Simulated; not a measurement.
Nudged elastic band of C2H7Ga

The run: nudged elastic band of C2H7Ga. Method and program: RKS PBE0-D4/def2-SVP.

Figures and captions count atoms from 1; the log counts them from 0 in places.

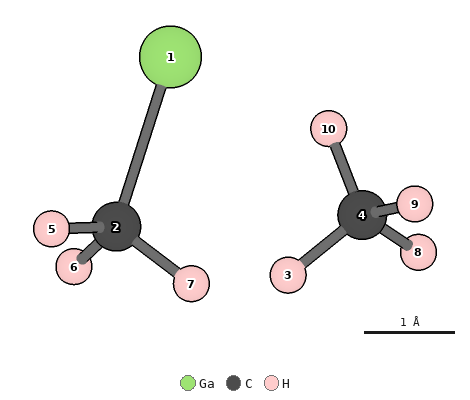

*The starting structure (ball-and-stick view, seen at a tilt; atoms are numbered from 1 in the order of the input). Sticks mark near contacts.*

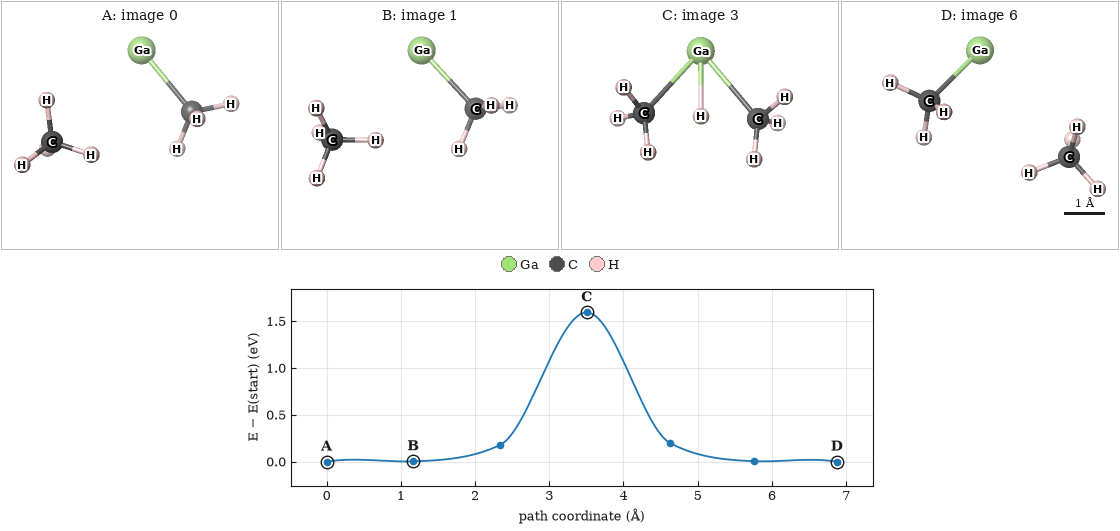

*Images of the last band (counted from 0; ball-and-stick, seen at a tilt) above the energy along the path; the line is a cubic interpolation that uses the forces.*

The highest image is number 3, 1.593 eV above the start and 1.593 eV above the end (the climbing image); start and end have the same energy. The path is 6.87 Å long. The band converged in 16 iterations. The end points carry forces over 0.1 eV/Å, so they aren't fully relaxed minima and the barriers are approximate.

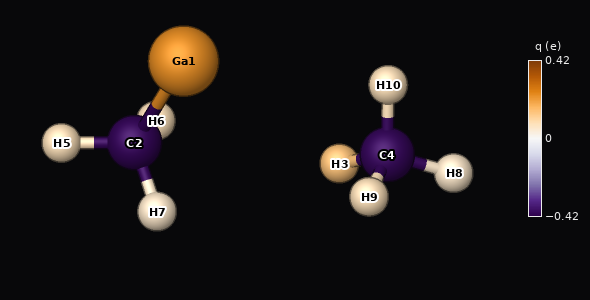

*Mulliken charges, as the colour of each atom (ball-and-stick view, seen at a tilt; atoms are numbered from 1 in the order of the input).*

By element: Ga +0.23, C −0.40 and H +0.06 to +0.14 e.

The input and output of the run follow.

Input file:
```yaml
crystal:
  periodic: [false, false, false]
  atoms:
    - {symbol: Ga, position_ang: [0.674008, 1.179489, 1.668966]}
    - {symbol: C, position_ang: [0.588139, 1.825716, -0.260549]}
    - {symbol: H, position_ang: [-0.119568, -1.201929, -0.698871]}
    - {symbol: C, position_ang: [-0.594539, -1.770999, 0.099811]}
    - {symbol: H, position_ang: [0.842992, 2.890019, -0.329731]}
    - {symbol: H, position_ang: [1.290593, 1.274990, -0.897506]}
    - {symbol: H, position_ang: [-0.415368, 1.695749, -0.682474]}
    - {symbol: H, position_ang: [-0.884706, -2.751457, -0.276972]}
    - {symbol: H, position_ang: [-1.482651, -1.242474, 0.447168]}
    - {symbol: H, position_ang: [0.101003, -1.899004, 0.930257]}
basis:
  gaussian: {orbitals: def2-SVP}
hamiltonian: {xc: pbe0, dispersion: d4}
neb:
  images: 5
  climbing: true
  max_iterations: 40
  initial_path: idpp
  final_atoms:
    - {symbol: Ga, position_ang: [0.371758, -0.240563, 2.097488]}
    - {symbol: C, position_ang: [0.368260, 1.549657, -0.991248]}
    - {symbol: H, position_ang: [-0.283427, 0.687760, -1.132539]}
    - {symbol: C, position_ang: [-0.436207, -1.669415, 0.891576]}
    - {symbol: H, position_ang: [0.039537, 2.126742, -0.126128]}
    - {symbol: H, position_ang: [1.393487, 1.212898, -0.834933]}
    - {symbol: H, position_ang: [0.329748, 2.181667, -1.878205]}
    - {symbol: H, position_ang: [0.216548, -1.889687, 0.038690]}
    - {symbol: H, position_ang: [-1.408095, -1.353695, 0.493866]}
    - {symbol: H, position_ang: [-0.591709, -2.605263, 1.441534]}
```

Command:
```bash
dft run in.yaml --threads 4 --pin off --events-out ev --progress --plain --max-ram 9574MiB
```

The program's output:
```
Functional definition: PBE0
  name "PBE0"
  cite "Adamo & Barone, J. Chem. Phys. 110, 6158 (1999) doi:10.1063/1.478522"
  cite "Perdew, Burke & Ernzerhof, Phys. Rev. Lett. 77, 3865 (1996) doi:10.1103/PhysRevLett.77.3865"
  parent pbe
  parameter a = 0.25
  parameter kappa = 0.804
  parameter beta = 0.06672455060314922
  exchange = (1 - a)*pbe_x(kappa = kappa, mu = beta*pi^2/3) + a*exact_x
  correlation = pbe_c(beta = beta)
1043 factors; integrals over basis functions are off by at most 3.8e-4 eV
mean field evaluation 1: about -54538.4391 eV, gradient 6.1e1 eV
mean field evaluation 2: about -54532.6292 eV, gradient 7.2e1 eV
mean field evaluation 4: about -54547.6460 eV, gradient 3.7e0 eV
mean field evaluation 8: about -54547.6848 eV, gradient 5.1e-2 eV
mean field evaluation 16: about -54547.6848 eV, gradient 8.4e-6 eV
mean field -54547.68484168 eV, -2004.5904441829 hartree, gradient 8.4e-6 eV, S^2 0.000000; 0 other end points of the search recorded, 0 dependent functions left out
the calculation of the forces begins
reference -54547.68486964 eV, -2004.5904452106 hartree; 25, 25 occupied and 70, 70 virtual orbitals, 1043 factors
1043 factors; integrals over basis functions are off by at most 1.1e-3 eV
mean field evaluation 32: about -54547.6848 eV, gradient 7.8e-6 eV
mean field -54547.68478686 eV, -2004.5904421685 hartree, gradient 7.8e-6 eV, S^2 0.000000; 0 other end points of the search recorded, 0 dependent functions left out
[... from here on the field's lines of each further geometry are left out, up to the last ...]
WARN: NEB end point (image 0): max|allowed force component| = 2.800e-1 eV/Å (the criterion of neb.relax_end_points is 1.000e-2). That is over neb.f_tol: it is no minimum, so the barrier can be far off. Relax it first
WARN: NEB end point (image 6): max|allowed force component| = 2.762e-1 eV/Å (the criterion of neb.relax_end_points is 1.000e-2). That is over neb.f_tol: it is no minimum, so the barrier can be far off. Relax it first
NEB iter   1: max|band force component| = 3.440e0 eV/Å  barrier→ = 5.8389 eV  barrier← = 5.8387 eV  Δτ_max = 0.2000 Å  (193 SCF iters)
NEB iter   2: max|band force component| = 3.759e0 eV/Å  barrier→ = 4.7618 eV  barrier← = 4.7617 eV  Δτ_max = 0.1977 Å  (148 SCF iters)
NEB iter   3: max|band force component| = 4.817e0 eV/Å  barrier→ = 3.9191 eV  barrier← = 3.9190 eV  Δτ_max = 0.0980 Å  (151 SCF iters)
NEB iter   4: max|band force component| = 2.569e0 eV/Å  barrier→ = 3.5289 eV  barrier← = 3.5287 eV  Δτ_max = 0.1797 Å  (143 SCF iters)
NEB iter   5: max|band force component| = 2.108e0 eV/Å  barrier→ = 2.8023 eV  barrier← = 2.8021 eV  Δτ_max = 0.1976 Å  (144 SCF iters)
NEB iter   6: max|band force component| = 1.461e0 eV/Å  barrier→ = 2.2996 eV  barrier← = 2.2994 eV  Δτ_max = 0.1968 Å  (140 SCF iters)
NEB iter   7: max|band force component| = 7.380e-1 eV/Å  barrier→ = 1.7667 eV  barrier← = 1.7666 eV  Δτ_max = 0.2000 Å  (131 SCF iters)
NEB iter   8: max|band force component| = 8.975e-1 eV/Å  barrier→ = 1.6900 eV  barrier← = 1.6898 eV  Δτ_max = 0.0954 Å  (137 SCF iters)
NEB iter   9: max|band force component| = 4.429e-1 eV/Å  barrier→ = 1.6039 eV  barrier← = 1.6037 eV  CI = image 3  Δτ_max = 0.0762 Å  (130 SCF iters)
NEB iter  10: max|band force component| = 9.302e-2 eV/Å  barrier→ = 1.6105 eV  barrier← = 1.6104 eV  CI = image 3  Δτ_max = 0.0535 Å  (131 SCF iters)
NEB iter  11: max|band force component| = 6.676e-2 eV/Å  barrier→ = 1.6066 eV  barrier← = 1.6065 eV  CI = image 3  Δτ_max = 0.0590 Å  (127 SCF iters)
NEB iter  12: max|band force component| = 5.979e-2 eV/Å  barrier→ = 1.6022 eV  barrier← = 1.6021 eV  CI = image 3  Δτ_max = 0.0923 Å  (128 SCF iters)
NEB iter  13: max|band force component| = 6.453e-2 eV/Å  barrier→ = 1.5976 eV  barrier← = 1.5975 eV  CI = image 3  Δτ_max = 0.0463 Å  (125 SCF iters)
NEB iter  14: max|band force component| = 6.244e-2 eV/Å  barrier→ = 1.5955 eV  barrier← = 1.5953 eV  CI = image 3  Δτ_max = 0.0467 Å  (124 SCF iters)
NEB iter  15: max|band force component| = 4.379e-2 eV/Å  barrier→ = 1.5942 eV  barrier← = 1.5941 eV  CI = image 3  Δτ_max = 0.0278 Å  (127 SCF iters)
the calculation of the forces begins
reference -54547.68726675 eV, -2004.5905333026 hartree; 25, 25 occupied and 70, 70 virtual orbitals, 1043 factors
these checks for a lower state are left out or cut short: stability, starts, cluster_reference, orbital_swaps, neighbouring_geometries, increment
1043 factors; integrals over basis functions are off by at most 1.1e-3 eV
mean field evaluation 864: about -54547.6890 eV, gradient 1.8e-3 eV
mean field -54547.68897572 eV, -2004.5905961060 hartree, gradient 1.5e-6 eV, S^2 0.000000; 0 other end points of the search recorded, 0 dependent functions left out
the calculation of the forces begins
reference -54547.68900358 eV, -2004.5905971302 hartree; 25, 25 occupied and 70, 70 virtual orbitals, 1043 factors
NEB iter  16: max|band force component| = 3.585e-2 eV/Å  barrier→ = 1.5935 eV  barrier← = 1.5933 eV  CI = image 3  CI's point: of a kind that is not told: the force calls were inconclusive, a negative curvature could not be distinguished from the path's own, the only one lies far off the path, or fixed occupations may fill a level only in part  Δτ_max = 0.0000 Å  (812 SCF iters)
Total energy: -54546.21981138 eV, -2004.5366053125 hartree
Atom 0 at     0.970722     0.761090     1.211539 Å, force    -0.003068    -0.001750    -0.006501 eV/Å
Atom 1 at     0.296862     1.031334    -0.979896 Å, force     0.016914    -0.014607    -0.005569 eV/Å
Atom 2 at    -0.038246    -0.036217    -0.054601 Å, force     0.006461     0.008194     0.011472 eV/Å
Atom 3 at    -0.369218    -1.090150     0.887827 Å, force    -0.018513     0.022610    -0.000851 eV/Å
Atom 4 at    -0.081726     2.063879    -0.902965 Å, force    -0.007153     0.000834     0.004140 eV/Å
Atom 5 at     1.290343     1.070705    -1.457831 Å, force    -0.004423     0.002750     0.000062 eV/Å
Atom 6 at    -0.373350     0.496950    -1.678982 Å, force    -0.000159     0.001341    -0.002525 eV/Å
Atom 7 at    -0.923271    -1.534689     0.039993 Å, force     0.000542    -0.002978     0.000041 eV/Å
Atom 8 at    -1.105936    -0.903628     1.687557 Å, force     0.003606    -0.010458     0.002112 eV/Å
Atom 9 at     0.333722    -1.859175     1.247459 Å, force     0.005793    -0.005936    -0.002381 eV/Å
Dipole moment:    -0.048984    -0.038420    -0.061000 e Å
```

The last band as extended XYZ (Å, eV, eV/Å):
```
10
Properties=species:S:1:pos:R:3:forces:R:3 image=0 energy=-54547.81324
Ga    0.6740    1.1795    1.6690    0.0026  -0.0074   0.0293
C     0.5881    1.8257   -0.2605    0.0116  -0.0914   0.2737
H    -0.1196   -1.2019   -0.6989    0.1295   0.1539  -0.2187
C    -0.5945   -1.7710    0.0998    0.0021   0.0061   0.0046
H     0.8430    2.8900   -0.3297    0.0667   0.2800  -0.0186
H     1.2906    1.2750   -0.8975    0.1837  -0.1468  -0.1691
H    -0.4154    1.6957   -0.6825   -0.2644  -0.0358  -0.1126
H    -0.8847   -2.7515   -0.2770   -0.0789  -0.2678  -0.1025
H    -1.4827   -1.2425    0.4472   -0.2403   0.1421   0.0922
H     0.1010   -1.8990    0.9303    0.1873  -0.0330   0.2216
10
Properties=species:S:1:pos:R:3:forces:R:3 image=1 energy=-54547.80953
Ga    0.6591    1.3342    1.4362   -0.0031   0.0118  -0.0060
C     0.6353    1.7661   -0.5606   -0.0054   0.0027   0.0090
H    -0.1414   -0.9741   -0.2151    0.0012  -0.0077  -0.0050
C    -0.6396   -1.7363    0.3994   -0.0080  -0.0045  -0.0011
H     0.5685    2.8587   -0.7129    0.0141   0.0132  -0.0064
H     1.5601    1.4199   -1.0575    0.0016  -0.0004  -0.0017
H    -0.2180    1.3069   -1.0907   -0.0025   0.0143   0.0080
H    -1.1455   -2.4477   -0.2668   -0.0036  -0.0205   0.0112
H    -1.3817   -1.2627    1.0570    0.0047   0.0007  -0.0078
H     0.1031   -2.2650    1.0110    0.0011  -0.0096  -0.0001
10
Properties=species:S:1:pos:R:3:forces:R:3 image=2 energy=-54547.63647
Ga    0.8854    1.1003    1.2238    0.0434   0.1578  -0.0677
C     0.5500    1.4251   -0.7919    0.0503   0.1210   0.0388
H    -0.1820   -0.5556    0.1149   -0.0847  -0.2198   0.1026
C    -0.5961   -1.4321    0.6383   -0.0295  -0.0880  -0.0534
H     0.1334    2.4445   -0.8798    0.0551   0.0840  -0.0768
H     1.5363    1.4275   -1.2908    0.0320   0.0812  -0.0552
H    -0.1052    0.7570   -1.3773    0.0357   0.0500   0.0979
H    -1.0977   -2.0167   -0.1429   -0.0826  -0.1671   0.0430
H    -1.3240   -1.1232    1.4005   -0.0045  -0.0063  -0.0121
H     0.1998   -2.0268    1.1053   -0.0151  -0.0129  -0.0170
10
Properties=species:S:1:pos:R:3:forces:R:3 image=3 energy=-54546.21979
Ga    0.9707    0.7611    1.2115   -0.0031  -0.0018  -0.0065
C     0.2969    1.0313   -0.9799    0.0169  -0.0146  -0.0056
H    -0.0382   -0.0362   -0.0546    0.0065   0.0082   0.0115
C    -0.3692   -1.0901    0.8878   -0.0185   0.0226  -0.0009
H    -0.0817    2.0639   -0.9030   -0.0072   0.0008   0.0041
H     1.2903    1.0707   -1.4578   -0.0044   0.0027   0.0001
H    -0.3734    0.4970   -1.6790   -0.0002   0.0013  -0.0025
H    -0.9233   -1.5347    0.0400    0.0005  -0.0030   0.0000
H    -1.1059   -0.9036    1.6876    0.0036  -0.0105   0.0021
H     0.3337   -1.8592    1.2475    0.0058  -0.0059  -0.0024
10
Properties=species:S:1:pos:R:3:forces:R:3 image=4 energy=-54547.61616
Ga    1.1892    0.5217    1.3352    0.0096  -0.1378   0.1452
C     0.0270    0.9607   -1.3548   -0.0561   0.0139  -0.1090
H    -0.0913    0.3025   -0.4797   -0.0037   0.1563  -0.1973
C    -0.1322   -1.0741    1.3160    0.0617  -0.0142   0.1161
H    -0.2068    2.0035   -1.1046   -0.0201  -0.0055  -0.0172
H     1.0463    0.8957   -1.7588   -0.0149  -0.0055  -0.0073
H    -0.6914    0.5750   -2.0883   -0.0326   0.0940  -0.1913
H    -0.6500   -1.3874    0.3927    0.1067   0.0561   0.0451
H    -0.9186   -0.8461    2.0588   -0.0134  -0.0716   0.0917
H     0.4279   -1.9513    1.6836   -0.0372  -0.0857   0.1240
10
Properties=species:S:1:pos:R:3:forces:R:3 image=5 energy=-54547.80778
Ga    1.5488    0.3846    1.3150    0.0024  -0.0144   0.0067
C    -0.2757    0.9720   -1.5857   -0.0008  -0.0020  -0.0061
H    -0.5460    0.3788   -0.7017   -0.0132   0.0018  -0.0053
C     0.1623   -1.0890    1.6033    0.0132   0.0019  -0.0042
H    -0.3656    2.0418   -1.3563   -0.0026   0.0074  -0.0089
H     0.7575    0.7490   -1.8861   -0.0068   0.0007   0.0017
H    -0.9581    0.7093   -2.4049   -0.0007   0.0183  -0.0186
H    -0.1567   -1.5728    0.6630    0.0158  -0.0059   0.0093
H    -0.7445   -0.6952    2.0980   -0.0020  -0.0017   0.0023
H     0.5779   -1.8784    2.2554   -0.0053  -0.0061   0.0232
10
Properties=species:S:1:pos:R:3:forces:R:3 image=6 energy=-54547.81307
Ga    1.6052    0.7174    1.2264    0.0185   0.0235  -0.0043
C    -0.5283    0.7515   -1.6358    0.0046  -0.0003   0.0062
H    -1.0065    0.1039   -0.9012   -0.1305  -0.1751   0.1978
C     0.4305   -0.8851    1.6743    0.1662   0.2265  -0.0638
H    -0.3332    1.7309   -1.1973    0.0513   0.2616   0.1184
H     0.4119    0.3056   -1.9614    0.2518  -0.1207  -0.0887
H    -1.1861    0.8698   -2.4965   -0.1784   0.0325  -0.2335
H     0.4474   -1.6311    0.8710    0.0028  -0.1966  -0.2127
H    -0.6130   -0.5851    1.8279   -0.2762   0.0786   0.0385
H     0.7719   -1.3777    2.5926    0.0900  -0.1299   0.2421
```

Key numbers:

```json
{"quantity": "outcome", "value": "converged"}
{"quantity": "highest image above the start", "value": "1.593 eV"}
{"quantity": "highest image above the end", "value": "1.593 eV"}
{"quantity": "dipole moment (one image of the band)", "value": "0.42 D"}
{"quantity": "hardware", "value": "4 threads of Arm Neoverse N1, 23 GiB of memory available, shared host"}
{"quantity": "wall time", "value": "3.3 min (CPU time 12 min)"}
{"quantity": "peak memory", "value": "0.44 GiB"}
```
